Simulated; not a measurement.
**H_O in Li2O (Fm-3m): charge-transition levels and formation energies**

Aim: at which Fermi levels does H_O in Li2O (Fm-3m) change its charge? The model is a cell of 81 host atoms with 1 O taken out and 1 H put in.

Main program and level: unnamed code; place-levels on PBEsol runs: charge-transition levels and formation energies with image-charge correction and potential alignment at the atomic sites; PAW set soft_1.

### Step 1. Set-up

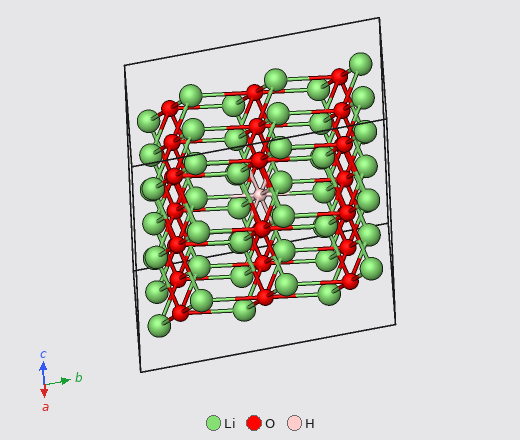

Start, viewed slightly off an axis; lithium green, oxygen red, hydrogen pink.

The cell holds 81 atoms: 54 Li, 26 O and 1 H. Its edges and angles: a = 9.712 Å, b = 9.712 Å, c = 9.712 Å, α = 60.0°, β = 60.0°, γ = 60.0°. It derives from Li2O (space group Fm-3m). Nearest the centre at fractional (0.667, 0.333, 0.667): H72 at 0.00 Å, Li62 at 1.98 Å, Li44 at 1.98 Å, Li58 at 1.98 Å, Li40 at 1.98 Å, Li31 at 1.98 Å, Li68 at 1.98 Å, Li34 at 1.98 Å.

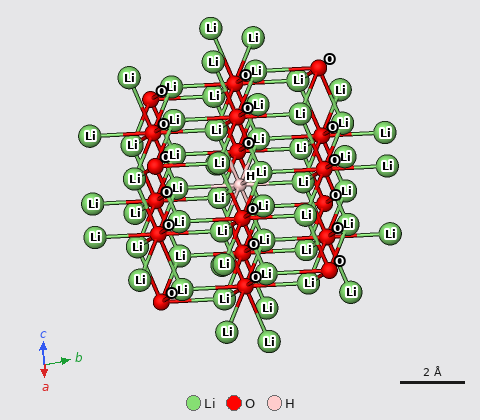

The atoms within 5 Å of the centre.

Known beforehand: the electronic dielectric constant, 2.94, and the static one, 7.44, from a response run on this crystal (DFPT, PBEsol) at that run's own cell.

The cell's shortest repeat is 9.7 Å.

### Step 2. What was run first

A transition level is the Fermi level at which two charge states cost the same, so each charge needs its own total energy, at its own relaxed structure.

Random displacements of about 0.05 Å break the site symmetry at the start, so that the relaxation can reach a distorted minimum if there is one. Forces are taken at one point at (¼, ¼, ¼). The cell holds 1 electron more than the neutral one, with a uniform background that keeps it neutral on the whole.

The sampling was tested on the host first: at the k-points planned (1x1x1 shifted 0.25 0.25 0.25) its energy lies 0.004 eV an atom from the dense-mesh value, under the bound of 0.02 eV set for this test; that bounds the host's error, not the defect's.

One of the inputs; charge, spin and start change from state to state.

File qm1.relax/input.yaml:

```yaml
crystal:
  lattice:
    - [0.0, 6.86718926, 6.86718926]
    - [6.86718926, 0.0, 6.86718926]
    - [6.86718926, 6.86718926, 0.0]
  atoms:
    - { symbol: Li, position: [0.25, 0.25, 0.25] }
    - { symbol: Li, position: [0.08333333, 0.08333333, 0.08333333] }
[... 6 atom lines left out ...]
    - { symbol: O, position: [0.0, 0.0, 0.66666667] }
[... 5 atom lines left out ...]
    - { symbol: O, position: [0.0, 0.33333333, 0.33333333] }
[... 2 atom lines left out ...]
    - { symbol: O, position: [0.0, 0.33333333, 0.66666667] }
[... 12 atom lines left out ...]
    - { symbol: Li, position: [0.58333333, 0.25, 0.58333333] }
[... 2 atom lines left out ...]
    - { symbol: Li, position: [0.58333333, 0.25, 0.91666667] }
[... 4 atom lines left out ...]
    - { symbol: O, position: [0.33333333, 0.33333333, 0.0] }
    - { symbol: Li, position: [0.58333333, 0.58333333, 0.58333333] }
[... 3 atom lines left out ...]
    - { symbol: Li, position: [0.41666667, 0.41666667, 0.75] }
    - { symbol: O, position: [0.33333333, 0.33333333, 0.66666667] }
[... 8 atom lines left out ...]
    - { symbol: O, position: [0.33333333, 0.66666667, 0.66666667] }
[... 2 atom lines left out ...]
    - { symbol: O, position: [0.66666667, 0.0, 0.0] }
    - { symbol: Li, position: [0.91666667, 0.25, 0.58333333] }
[... 3 atom lines left out ...]
    - { symbol: Li, position: [0.75, 0.08333333, 0.75] }
    - { symbol: O, position: [0.66666667, 0.0, 0.66666667] }
[... 2 atom lines left out ...]
    - { symbol: O, position: [0.66666667, 0.33333333, 0.0] }
[... 1 atom line left out ...]
    - { symbol: Li, position: [0.75, 0.41666667, 0.41666667] }
[... 2 atom lines left out ...]
    - { symbol: Li, position: [0.75, 0.41666667, 0.75] }
    - { symbol: H, position: [0.66666667, 0.33333333, 0.66666667] }
[... 5 atom lines left out ...]
    - { symbol: O, position: [0.66666667, 0.66666667, 0.33333333] }
[... 2 atom lines left out ...]
    - { symbol: O, position: [0.66666667, 0.66666667, 0.66666667] }
  host:
    repeats: [3, 3, 3]
    atoms:
      - { symbol: Li, position: [0.75, 0.75, 0.75] }
      - { symbol: Li, position: [0.25, 0.25, 0.25] }
      - { symbol: O, position: [0.0, 0.0, 0.0] }
total_charge: -1
basis:
  ecutwfc: 420
  xc_grid: 2
hamiltonian:
  xc: pbesol
  pseudopotentials: { kind: paw, paw: { folder: soft_1 }, xc_functional: pbe }
kpoints:
  mp_grid: { grid: [1, 1, 1], shift: [0.25, 0.25, 0.25] }
scf:
  occupations: { method: fixed }
  max_iter: 80
output:
  forces: true
  charged_corrections:
    epsilon: 2.94
    static_epsilon: 7.44
    defect_position: [0.666667, 0.333333, 0.666667]
relax:
  f_tol: 0.02
  max_steps: 80
  random_displacement: { amplitude: 0.05, seed: 1299 }
checkpoint:
  write: "../qm1.relax.run"
  compress: false
  write_wavefunctions: true
  write_every: 100000
```

The run is started by

```
$ dft run input.yaml --threads 4 --pin off --max-ram 7536MiB --backend cpu --events-out ev --progress --plain --runs-dir out
```

Defect states can disperse in a cell of this size, so the energy is taken again at a 2×2×2 shifted mesh, on the relaxed structure.

The run of this state that the levels use, under PBEsol:

File qm1.point/input.yaml:

```yaml
crystal:
  checkpoint: "../qm1.relax.run"
  host: checkpoint
total_charge: -1
basis:
  ecutwfc: 420
  xc_grid: 2
hamiltonian:
  xc: pbesol
  pseudopotentials: { kind: paw, paw: { folder: soft_1 }, xc_functional: pbe }
kpoints:
  mp_grid: { grid: [2, 2, 2], shift: [0.5, 0.5, 0.5] }
scf:
  occupations: { method: fermi_dirac, width: 0.01 }
  max_iter: 80
output:
  forces: true
  eigenvalues: true
  charged_corrections:
    epsilon: 2.94
    static_epsilon: 7.44
    defect_position: [0.666667, 0.333333, 0.666667]
  eigenstates: { localisation: true }
  populations: true
  band_densities: [{ bands: [v1, v1] }, { bands: [c1, c1] }]
  write_density: true
  write_potential: true
  volumetric_format: npy
checkpoint:
  read: "../qm1.relax.run"
  write: "../qm1.point.run"
  compress: false
  write_wavefunctions: false
  write_every: 100000
```

Relaxations under PBEsol at one point at (¼, ¼, ¼); times on 4 threads of Arm Neoverse V1, shared host:

| charge | moment (μB) | occupations | outcome | steps | largest displacement against the far atoms (Å) | time |
| --- | --- | --- | --- | --- | --- | --- |
| −1 | 0 | fixed | converged | 25 | 2.17 | 2.5 min |
| 0 | 1 | fixed | converged | 13 | 0.52 | 3.3 min |
| +1 | 0 | fixed | converged | 5 | 0.15 | 36 s |
| +2 | 1 | fixed | converged | 6 | 0.14 | 2.2 min |

Single points under PBEsol at a 2×2×2 shifted mesh; times on 4 threads of Arm Neoverse V1, shared host:

| charge | moment (μB) | occupations | outcome | time |
| --- | --- | --- | --- | --- |
| −1 | 0 | fermi-dirac | converged | 67 s |
| 0 | 1 | fermi-dirac | converged | 2.4 min |
| +1 | 0 | fermi-dirac | converged | 67 s |
| +2 | 1 | fermi-dirac | converged | 2.8 min |

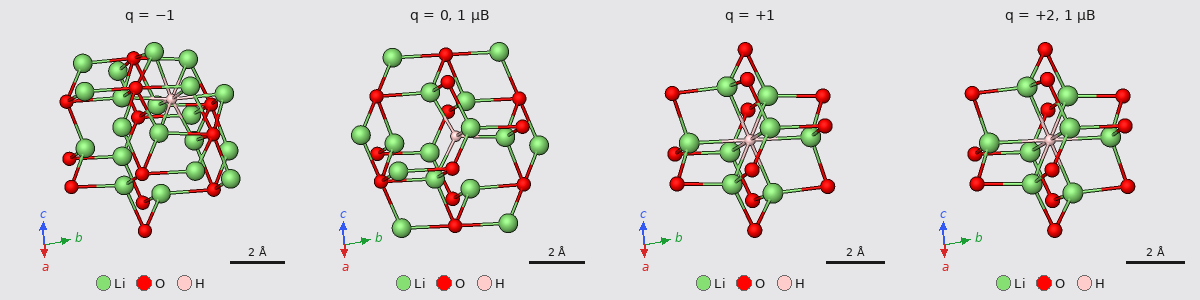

The structures near the centre after relaxation with PBEsol, by charge.

Distances (Å) from H72 to the nearest atoms after relaxation with PBEsol:

| charge | moment (μB) | 1. | 2. | 3. | 4. | 5. | 6. |
| --- | --- | --- | --- | --- | --- | --- | --- |
| −1 | 0 | Li 1.85 | Li 1.85 | Li 1.85 | Li 1.86 | Li 1.98 | Li 1.98 |
| 0 | 1 | Li 1.75 | Li 1.87 | Li 1.88 | Li 1.94 | Li 2.19 | Li 2.31 |
| +1 | 0 | Li 2.13 | Li 2.13 | Li 2.13 | Li 2.13 | Li 2.13 | Li 2.13 |
| +2 | 1 | Li 2.12 | Li 2.12 | Li 2.12 | Li 2.12 | Li 2.12 | Li 2.12 |

### Step 3. Placing the levels, PBEsol

A charged cell interacts with its images and the background, and its potential has another zero than the host's. place-levels removes the first by a point-charge model, screened by the static dielectric constant since the ions have relaxed around the charge, and the second by comparing potentials at atoms far from the defect.

The host is a run of the defect-free crystal in the same cutoffs, grids and k-points, so that basis and sampling errors cancel in part in the differences. The host is run in a cell of 3 atoms on a matching mesh. Its band edges are searched through the zone by a band path, so the gap is smaller than, or equal to, that on the mesh. Chemical potentials are energies per atom of O (O2 molecule) and H (H2 molecule), run with the same functional and cutoff.

File levels.point.yaml:

```yaml
host:
  run: host.point.run
states: [qm1.point.run, q0_M1.point.run, qp1.point.run, qp2_M1.point.run]
geometry_from:
  qm1.point.run: qm1.relax.run
  q0_M1.point.run: q0_M1.relax.run
  qp1.point.run: qp1.relax.run
  qp2_M1.point.run: qp2_M1.relax.run
  host.point.run: host.relax.run
chemical_potentials:
  O:
    energy: -558.291301
    dataset: <sha256 of the dataset>
  H:
    energy: -15.609228
    dataset: "<sha256 of the dataset>"
epsilon: 2.94
static_epsilon: 7.44
vertical:
  - { from: qm1.point.run, to: qm1.point_neutral.run }
  - { from: qp1.point.run, to: qp1.point_neutral.run }
  - { from: qp2_M1.point.run, to: qp2_M1.point_neutral.run }
```

The run is started by

```
$ dft place-levels levels.point.yaml -- --threads 4 --pin off --max-ram 7536MiB
```

Numbers of over 12 decimals in the logs are rounded to 6 here.

Log:

```text
[... repeated set-up lines and file paths are left out, and long positions are rounded to six places ...]
(+2/+1) 0.000 eV above the valence edge (-0.783 eV without the band-filling correction), 4.880 eV under the conduction edge
(+1/0) 4.678 eV above the valence edge, 0.202 eV under the conduction edge; not on the lower envelope
(0/-1) 3.636 eV above the valence edge, 1.244 eV under the conduction edge; not on the lower envelope
(+1/-1) 4.157 eV above the valence edge, 0.723 eV under the conduction edge: charges between them are lowest nowhere
formation energy of charge +2: +2.526 eV with the Fermi level at the valence edge
formation energy of charge +1: +2.526 eV with the Fermi level at the valence edge
formation energy of charge 0: +7.205 eV with the Fermi level at the valence edge
formation energy of charge -1: +10.841 eV with the Fermi level at the valence edge
vertical -1 to 0: no energy, since no alignment is typed
  the change from vertical[0].from (qm1.point.run) to vertical[0].to (qm1.point_neutral.run): by its potential at epsilon 2.94 it stands at 0.663 0.337 0.671, with an rms radius of about 1.7 Å (1.0 1.0 1.0 Å across the planes of the cell's vectors); [...]
vertical +1 to 0: no energy, since no alignment is typed
  the change from vertical[1].from (qp1.point.run) to vertical[1].to (qp1.point_neutral.run): by its potential at epsilon 2.94 it stands at 0.667 0.333 0.667, with an rms radius of about 4.0 Å (2.3 2.3 2.3 Å across the planes of the cell's vectors); [...]
vertical +2 to 0: no energy, since no alignment is typed
  the change from vertical[2].from (qp2_M1.point.run) to vertical[2].to (qp2_M1.point_neutral.run): by its potential at epsilon 2.94 it stands at 0.667 0.333 0.667, with an rms radius of about 5.2 Å (3.1 2.9 3.0 Å across the planes of the cell's vectors); [...]
  edges by pbesol, gap 4.880 eV; the host is sampled to repeats of 19.42 Å
  the defect's cells are sampled to repeats of 19.42 Å, like sampling
  charge +2: -25646.7999 eV with its correction of +0.832 eV, at epsilon 7.44, aligned at sites: -0.2299 eV, mean over 30 atomic sites at or beyond 4.86 Å from the defect at [0.6667, 0.3333, 0.6667], with +0.000000 for the charge's moments and without [...]
  states[3] (qp2_M1.point.run): levels filled in part (TS 0.006 eV): its energy is of no whole electron's
  charge +1: -25644.6359 eV with its correction of +0.223 eV, at epsilon 7.44, aligned at sites: -0.1002 eV, mean over 30 atomic sites at or beyond 4.86 Å from the defect at [0.6667, 0.3333, 0.6667], with -0.000000 for the charge's moments and without [...]
  charge 0: +0.000 eV for its dipole among its images, +0.000 omitted
  charge -1: -25630.4265 eV with its correction of +0.317 eV, at epsilon 7.44, aligned at sites: +0.0060 eV, mean over 30 atomic sites at or beyond 4.86 Å from the defect at [0.6667, 0.3333, 0.6667], with +0.000000 for the charge's moments and without [...]
  of states[3] (qp2_M1.point.run): it parts from the run at its places by a charge that spreads by about 3.1 Å along one vector (1.4 Å or more is wide), by its potential at epsilon 2.94, taken for that of held ions (one typed too small widens it), where the [...]
  of states[2] (qp1.point.run): it parts from the run at its places by a charge that spreads by about 2.3 Å along one vector (1.4 Å or more is wide), by its potential at epsilon 2.94, taken for that of held ions (one typed too small widens it), where the cell [...]
  of states[1] (q0_M1.point.run): its alignment with the host at atomic sites is doubtful: the mean over the far sites moves by +0.0862 eV from their farther parts to their nearer, more than 0.05 eV. [...]
  of states[0] (qm1.point.run): its alignment with the host at atomic sites is doubtful: the mean over the far sites moves by +0.1278 eV from their farther parts to their nearer, more than 0.05 eV. [...]
  of vertical[1].from (qp1.point.run): its displacements don't fall off away from the defect: farther atoms stand 0.014 Å off the host's places. [...]
  of vertical[1].to (qp1.point_neutral.run): its displacements don't fall off away from the defect: farther atoms stand 0.014 Å off the host's places. [...]
  vertical[2].from (qp2_M1.point.run): levels filled in part (TS 0.006 eV): its energy is of no whole electron's
  of vertical[2].from (qp2_M1.point.run): its displacements don't fall off away from the defect: farther atoms stand 0.012 Å off the host's places. [...]
  of vertical[2].to (qp2_M1.point_neutral.run): its displacements don't fall off away from the defect: farther atoms stand 0.012 Å off the host's places. [...]
```

Wall time 0.56 s (4 threads of Arm Neoverse V1, shared host).

Under PBEsol the gap is 4.88 eV, (+2/+1) 0.00 (with band filling), (+1/0) 4.68, (0/−1) 3.64 eV; the steps are inverted, so the lowest state changes at (+1/−1) 4.16 eV.

Levels between the charges placed, in eV above the valence top:

|  | gap (eV) | (+2/+1) | (+1/0) | (0/−1) |
| --- | --- | --- | --- | --- |
| PBEsol | 4.88 | 0.00 | 4.68 | 3.64 |

Corrections by state:

| charge | moment (μB) | image terms and alignment (eV) | band filling (eV) | ε used | over the lowest of its charge, as the program ranks them, band filling apart (eV) |
| --- | --- | --- | --- | --- | --- |
| +2 | 1.0 | 0.832 | -0.783 | 7.44 | 0.000 |
| +1 | 0.0 | 0.223 | - | 7.44 | 0.000 |
| 0 | 1.0 | 0.000 | - | - | 0.000 |
| −1 | 0.0 | 0.317 | - | 7.44 | 0.000 |

The charged structures listed were also run neutral, and place-levels reads from each pair, by the potential or the spins, how wide the charge is by which they differ; that can be the carrier of either run.

| charge | rms radius (Å) | spread where it is widest against the cell (Å) | wide from (Å) | reading |
| --- | --- | --- | --- | --- |
| +2 | 5.2 | 3.09 | 1.37 | wide |
| +1 | 4.0 | 2.28 | 1.37 | wide |
| −1 | 1.7 | 1.00 | 1.37 | narrow |

The neutral runs of these pairs need not share the spin of the lowest neutral state, and very wide values only mean spread over the cell.

From the program's caveats on the states, each cut to its opening words:

- charge +2 (1 μB): it parts from the run at its places by a charge that spreads by about 3.1 Å along one vector (1.4 Å or more is wide), by its potential at epsilon 2.94, taken [...]
- charge +2 (1 μB): a band-filling correction moves a carrier to the host's band edge, which changes its energy by -0.783 eV
- charge +2 (1 μB): its alignment with the host at atomic sites is doubtful: the mean over the far sites moves by +0.0517 eV from their farther parts to their nearer, more than [...]
- charge +2 (1 μB): its displacements don't fall off away from the defect: farther atoms stand 0.012 Å off the host's places
- charge +1: it parts from the run at its places by a charge that spreads by about 2.3 Å along one vector (1.4 Å or more is wide), by its potential at epsilon 2.94, taken [...]
- charge +1: its displacements don't fall off away from the defect: farther atoms stand 0.014 Å off the host's places
- charge 0 (1 μB): its alignment with the host at atomic sites is doubtful: the mean over the far sites moves by +0.0862 eV from their farther parts to their nearer, more than [...]
- charge 0 (1 μB): its displacements don't fall off away from the defect: farther atoms stand 0.022 Å off the host's places
- charge −1: its alignment with the host at atomic sites is doubtful: the mean over the far sites moves by +0.1278 eV from their farther parts to their nearer, more than [...]
- charge −1: the far atoms show a dipole or second moment of the defect's charge, for which the correction takes or leaves out 0.185 eV: further moments aren't read, and [...]

The host's formation energy from the elements is -1.867 eV per atom; it sets how far the chemical potentials can move.

Limit set by the element alone; other compounds of these elements are not counted. Chemical potentials from the elements' reference states: Li 0.00 eV, O -5.60 eV, H 0.00 eV. Formation energies (Li-rich), with the Fermi level at the valence top and at the conduction bottom (gap 4.88 eV):

| charge | at valence top (eV) | at conduction bottom (eV) | correction included (eV) |
| --- | --- | --- | --- |
| +2 | -3.07 | 6.69 | 0.05 |
| +1 | -3.07 | 1.81 | 0.22 |
| 0 | 1.60 | 1.60 | 0.00 |
| −1 | 5.24 | 0.36 | 0.32 |

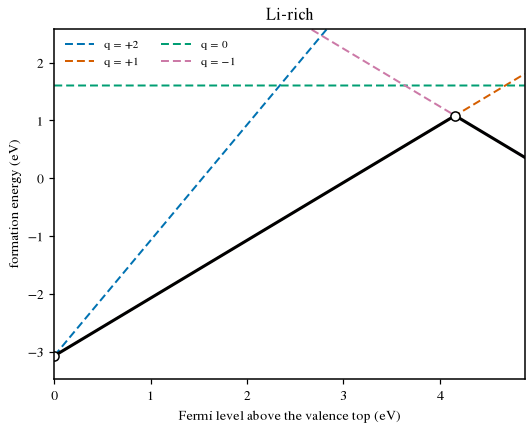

Formation energy against Fermi level; the thick line follows the lowest charge state and circles mark the transition levels.

Limit set by the element alone; other compounds of these elements are not counted. Chemical potentials from the elements' reference states: O 0.00 eV, Li -2.80 eV, H 0.00 eV. Formation energy by charge state (O-rich; gap 4.88 eV):

| charge | at valence top (eV) | at conduction bottom (eV) | correction included (eV) |
| --- | --- | --- | --- |
| +2 | 2.53 | 12.29 | 0.05 |
| +1 | 2.53 | 7.41 | 0.22 |
| 0 | 7.20 | 7.20 | 0.00 |
| −1 | 10.84 | 5.96 | 0.32 |

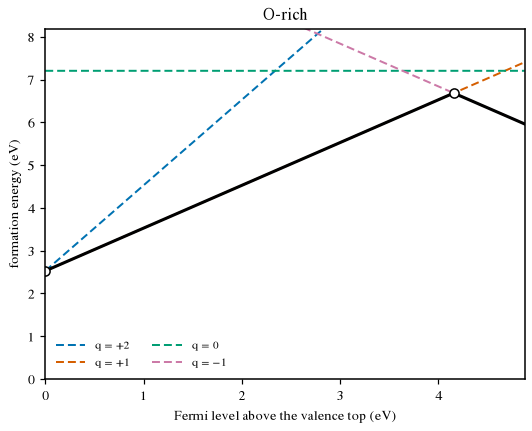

Formation energy against Fermi level; the thick line follows the lowest charge state and circles mark the transition levels.

(Part 1 of 2 ends here.)

[Logs are printed without paths, hosts, clocks, repeated set-up lines and the standing remarks that a program may print on its own settings, such as how far it seeks lower states.]

[Hosts, paths, dates, database ids (printed as entryN), source tags and the programs' standing remarks are cut or masked in the printed files.]

[Where a table of states has a column of steps, it counts the stored structures, which are thinned; the runs took as many ionic steps or more.]

[A defect's name tells the site on which it was built; relaxed atoms can leave that site.]

[For some hosts the program warned that the k-mesh of the response run may be too coarse for force constants and the static dielectric constant; such warnings are not shown here.]
